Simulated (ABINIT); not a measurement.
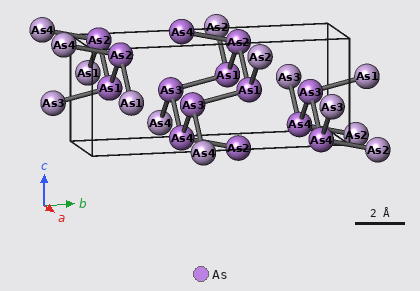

Figure 1. The input geometry (ball-and-stick view of the cell 2 times as large as that of the calculation, set on its symmetry axes, seen slightly off an axis; neighbours outside the cell are drawn fainter; atoms are numbered from 1 in the order of the input). An atom can appear more than once, as a periodic image. Near neighbours in the periodic cell (some may lie outside the picture): As has 3 As at 2.48 to 2.49 Å.

As: positron calculation (part 1 of 2)

System: As (Cmce, 4 atoms in the cell).
Method: Kohn-Sham DFT of a periodic cell, LDA, JTH PAW LDA v2.0, no spin polarisation (ABINIT 10.8.3).

The structure derives from an entry of the Crystallography Open Database.

The program's output:
```
.Version 10.8.3 of ABINIT
 DATASET    1 : space group Cm c a (# 64); Bravais oC (1-face-center ortho.)
================================================================================
 Values of the parameters that define the memory need for DATASET  1.
     intxc =       0    ionmov =       0      iscf =      17    lmnmax =      18
     lnmax =       6     mgfft =      36  mpssoang =       3    mqgrid =    3001
     natom =       4  nloc_mem =       2    nspden =       1   nspinor =       1
    nsppol =       1      nsym =       8    n1xccc =       1    ntypat =       1
    occopt =       3   xclevel =       1
       mpw =        1368          nfft =       38880          nkpt =          39
 PAW method is used; the additional fine FFT grid is defined by:
   mgfftf=        54    nfftf =    116640
================================================================================
================================================================================

 DATASET    2 : space group Cm c a (# 64); Bravais oC (1-face-center ortho.)
================================================================================
 Values of the parameters that define the memory need for DATASET  2.
     intxc =       0    ionmov =       0      iscf =      17    lmnmax =      18
     lnmax =       6     mgfft =      36  mpssoang =       3    mqgrid =    3001
     natom =       4  nloc_mem =       2    nspden =       1   nspinor =       1
    nsppol =       1      nsym =       8    n1xccc =       1    ntypat =       1
    occopt =       2   xclevel =       1
       mpw =         679          nfft =       38880          nkpt =           1
 PAW method is used; the additional fine FFT grid is defined by:
   mgfftf=        54    nfftf =    116640
================================================================================
================================================================================

--------------------------------------------------------------------------------
------------- Echo of variables that govern the present computation ------------
--------------------------------------------------------------------------------
 -outvars: echo values of preprocessed input variables --------
            acell      1.0000000000E+00  1.0000000000E+00  1.0000000000E+00 Bohr
              amu      7.49215900E+01
          chkprim           0
      chksymtnons           0
             ecut      1.30000000E+01 Hartree
           getden1          0
           getden2          1
              ixc           7
      ixcpositron1          1
      ixcpositron2         11
           jdtset        1    2
           kptopt1          1
           kptopt2          0
         kptrlatt        6    0    0      0    6    0      0    0    4
          kptrlen1     3.37883031E+01
          kptrlen2     3.00000000E+01
            natom           4
            nband1         36
            nband2          1
           ndtset           2
            ngfft          36      36      30
          ngfftdg          54      54      40
             nkpt1         39
             nkpt2          1
            nline1          4
            nline2         10
           nnsclo1          0
           nnsclo2          2
            nstep          80
             nsym           8
           ntypat           1
           occopt1          3
           occopt2          2
        optforces1          2
        optforces2          0
        optstress1          1
        optstress2          0
        pawecutdg      2.60000000E+01 Hartree
         positron1          0
         positron2          1
           prtden1          1
           prtden2          0
        prtebands           0
           prteig           0
            prtwf           0
            rprim      3.4487501774E+00 -1.0393493685E+01  0.0000000000E+00
                       3.4487501774E+00  1.0393493685E+01  0.0000000000E+00
                       0.0000000000E+00  0.0000000000E+00  8.4470757771E+00
           shiftk1     0.00000000E+00  0.00000000E+00  0.00000000E+00
           shiftk2     5.00000000E-01  5.00000000E-01  5.00000000E-01
          spgroup          64
           toldfe1     0.00000000E+00 Hartree
           toldfe2     1.00000000E-07 Hartree
           tolsym      1.00000000E-06
           tolvrs1     1.00000000E-10
           tolvrs2     0.00000000E+00
           tsmear1     1.83747000E-03 Hartree
           tsmear2     1.00000000E-02 Hartree
            typat      1  1  1  1
           useylm           1
           xangst      1.8249999987E+00  1.2099999992E+00  2.5031999983E+00
                       1.8249999987E+00 -4.2899999971E+00  4.2017999972E+00
                       1.8249999987E+00 -1.2099999992E+00  1.9667999987E+00
                       1.8249999987E+00  4.2899999971E+00  2.6819999982E-01
            xcart      3.4487501774E+00  2.2865686108E+00  4.7303624352E+00
                       3.4487501774E+00 -8.1069250746E+00  7.9402512305E+00
                       3.4487501774E+00 -2.2865686108E+00  3.7167133419E+00
                       3.4487501774E+00  8.1069250746E+00  5.0682454663E-01
             xred      3.9000000000E-01  6.1000000000E-01  5.6000000000E-01
                       8.9000000000E-01  1.1000000000E-01  9.4000000000E-01
                       6.1000000000E-01  3.9000000000E-01  4.4000000000E-01
                       1.1000000000E-01  8.9000000000E-01  6.0000000000E-02
            znucl       33.00000

================================================================================

 chkinp: Checking input parameters for consistency, jdtset=   1.

 chkinp: Checking input parameters for consistency, jdtset=   2.

================================================================================
== DATASET  1 ==================================================================

--- !DatasetInfo
iteration_state: {dtset: 1, }
dimensions: {natom: 4, nkpt: 39, mband: 36, nsppol: 1, nspinor: 1, nspden: 1, mpw: 1368, }
cutoff_energies: {ecut:  13.0, pawecutdg:  26.0, }
electrons: {nelect:   6.00000000E+01, charge:   0.00000000E+00, occopt:   3.00000000E+00, tsmear:   1.83747000E-03, }
meta: {optdriver: 0, ionmov: 0, optcell: 0, iscf: 17, paral_kgb: 0, }
...

 Exchange-correlation functional for the present dataset will be:
  LDA: Perdew-Wang 92 LSD fit to Ceperley-Alder data - ixc=7
  J.P.Perdew and Y.Wang, PRB 45, 13244 (1992)

 Real(R)+Recip(G) space primitive vectors, cartesian coordinates (Bohr,Bohr^-1):
 R(1)=  3.4487502-10.3934937  0.0000000  G(1)=  0.1449801 -0.0481070  0.0000000
 R(2)=  3.4487502 10.3934937  0.0000000  G(2)=  0.1449801  0.0481070  0.0000000
 R(3)=  0.0000000  0.0000000  8.4470758  G(3)=  0.0000000  0.0000000  0.1183842
 Unit cell volume ucvol=  6.0556348E+02 bohr^3
 Angles (23,13,12)=  9.00000000E+01  9.00000000E+01  1.43286435E+02 degrees

 Coarse grid specifications (used for wave-functions):

 getcut: wavevector=  0.0000  0.0000  0.0000  ngfft=  36  36  30
         ecut(hartree)=     13.000   => boxcut(ratio)=   2.02707

 Fine grid specifications (used for densities):

 getcut: wavevector=  0.0000  0.0000  0.0000  ngfft=  54  54  40
         ecut(hartree)=     26.000   => boxcut(ratio)=   2.06301

--- Pseudopotential description ------------------------------------------------
- pspini: atom type   1  psp file is ./As.LDA_PW-JTH.xml
 Pseudopotential format is: paw10
 basis_size (lnmax)=  6 (lmn_size= 18), orbitals=   0   0   1   1   2   2
 Spheres core radius: rc_sph= 2.10391912
 Shapefunction is BESSEL type: shapef(r,l)=aa(1,l)*jl(q(1,l)*r)+aa(2,l)*jl(q(2,l)*r)
 Radius for shape functions =  1.70360438
 Compensation charge density is not taken into account in XC energy/potential

   5.31016193E+03                                ecore*ucvol(ha*bohr**3)
--------------------------------------------------------------------------------

================================================================================

--- !BeginCycle
iteration_state: {dtset: 1, }
solver: {iscf: 17, nstep: 80, nline: 4, wfoptalg: 10, }
tolerances: {tolvrs: 1.00E-10, }
...

     iter   Etot(hartree)      deltaE(h)  residm     nres2
 ETOT  1  -455.28826932154    -4.553E+02 1.814E+01 1.189E+00
 ETOT  2  -456.52766193569    -1.239E+00 1.306E-02 5.787E-01
 ETOT  3  -456.52527608449     2.386E-03 5.631E-03 7.377E-02
 ETOT  4  -456.52501202959     2.641E-04 1.037E-02 2.362E-03
 ETOT  5  -456.52500619796     5.832E-06 5.102E-04 1.924E-04
 ETOT  6  -456.52500639645    -1.985E-07 1.276E-03 1.355E-05
 ETOT  7  -456.52500630141     9.503E-08 2.563E-04 1.814E-06
 ETOT  8  -456.52500629933     2.089E-09 3.443E-04 1.936E-07
 ETOT  9  -456.52500629817     1.156E-09 4.485E-05 2.427E-08
 ETOT 10  -456.52500629819    -2.331E-11 5.306E-05 4.618E-09
 ETOT 11  -456.52500629818     1.421E-11 6.521E-06 5.195E-10
 ETOT 12  -456.52500629818    -1.137E-13 7.646E-06 2.689E-11

 At SCF step   12       nres2   =  2.69E-11 < tolvrs=  1.00E-10 =>converged.

 Cartesian components of stress tensor (hartree/bohr^3)
  sigma(1 1)=  1.58371686E-05  sigma(3 2)=  0.00000000E+00
  sigma(2 2)=  6.91323446E-05  sigma(3 1)=  0.00000000E+00
  sigma(3 3)=  1.06975471E-04  sigma(2 1)=  0.00000000E+00

--- !ResultsGS
iteration_state: {dtset: 1, }
comment   : Summary of ground state results
lattice_vectors:
- [  3.4487502, -10.3934937,   0.0000000, ]
- [  3.4487502,  10.3934937,   0.0000000, ]
- [  0.0000000,   0.0000000,   8.4470758, ]
lattice_lengths: [  10.95073,   10.95073,    8.44708, ]
lattice_angles: [ 90.000,  90.000, 143.286, ] # degrees, (23, 13, 12)
lattice_volume:   6.0556348E+02
convergence: {deltae: -1.137E-13, res2:  2.689E-11, residm:  7.646E-06, diffor: null, }
etotal    :  -4.56525006E+02
entropy   :   0.00000000E+00
fermie    :   2.03438220E-01
cartesian_stress_tensor: # hartree/bohr^3
- [  1.58371686E-05,   0.00000000E+00,   0.00000000E+00, ]
- [  0.00000000E+00,   6.91323446E-05,   0.00000000E+00, ]
- [  0.00000000E+00,   0.00000000E+00,   1.06975471E-04, ]
pressure_GPa:  -1.8824E+00
xred      :
- [  3.9000E-01,   6.1000E-01,   5.6000E-01, As]
- [  8.9000E-01,   1.1000E-01,   9.4000E-01, As]
- [  6.1000E-01,   3.9000E-01,   4.4000E-01, As]
- [  1.1000E-01,   8.9000E-01,   6.0000E-02, As]
cartesian_forces: # hartree/bohr
- [ -2.78923511E-19,  -1.15596075E-03,   3.33237957E-03, ]
- [  1.54757358E-19,  -1.15596075E-03,  -3.33237957E-03, ]
- [  4.04673666E-19,   1.15596075E-03,  -3.33237957E-03, ]
- [ -2.80507513E-19,   1.15596075E-03,   3.33237957E-03, ]
force_length_stats: {min:   3.52718001E-03, max:   3.52718001E-03, mean:   3.52718001E-03, }
...

 Integrated electronic density in atomic spheres:
 ------------------------------------------------
 Atom  Sphere_radius  Integrated_density
    1        2.10392         12.62084700
    2        2.10392         12.62084700
    3        2.10392         12.62084700
    4        2.10392         12.62084700

================================================================================

 ----iterations are completed or convergence reached----

 Mean square residual over all n,k,spin=   60.220E-10; max=  76.465E-07
 reduced coordinates (array xred) for    4 atoms
       0.390000000000      0.610000000000      0.560000000000
       0.890000000000      0.110000000000      0.940000000000
       0.610000000000      0.390000000000      0.440000000000
       0.110000000000      0.890000000000      0.060000000000
 rms dE/dt=  1.8983E-02; max dE/dt=  2.8149E-02; dE/dt below (all hartree)
    1      -0.012014470714      0.012014470714     -0.028148862756
    2      -0.012014470714      0.012014470714      0.028148862756
    3       0.012014470714     -0.012014470714      0.028148862756
    4       0.012014470714     -0.012014470714     -0.028148862756

 cartesian coordinates (angstrom) at end:
    1      1.82499999873966     1.20999999917426     2.50319999830856
    2      1.82499999873966    -4.28999999707239     4.20179999716080
    3      1.82499999873966    -1.20999999917426     1.96679999867101
    4      1.82499999873966     4.28999999707239     0.26819999981877

 cartesian forces (hartree/bohr) at end:
    1     -0.00000000000000    -0.00115596074602     0.00333237957122
    2      0.00000000000000    -0.00115596074602    -0.00333237957122
    3      0.00000000000000     0.00115596074602    -0.00333237957122
    4     -0.00000000000000     0.00115596074602     0.00333237957122
 frms,max,avg= 2.0364183E-03 3.3323796E-03   0.000E+00  0.000E+00  0.000E+00 h/b
```

The ABINIT run behind this (4 atoms in its input) took 56 s of wall time on one thread of Intel Xeon 6975P-C (Granite Rapids). The command was `abinit run.abi > log 2>&1`. The host was shared with other jobs.
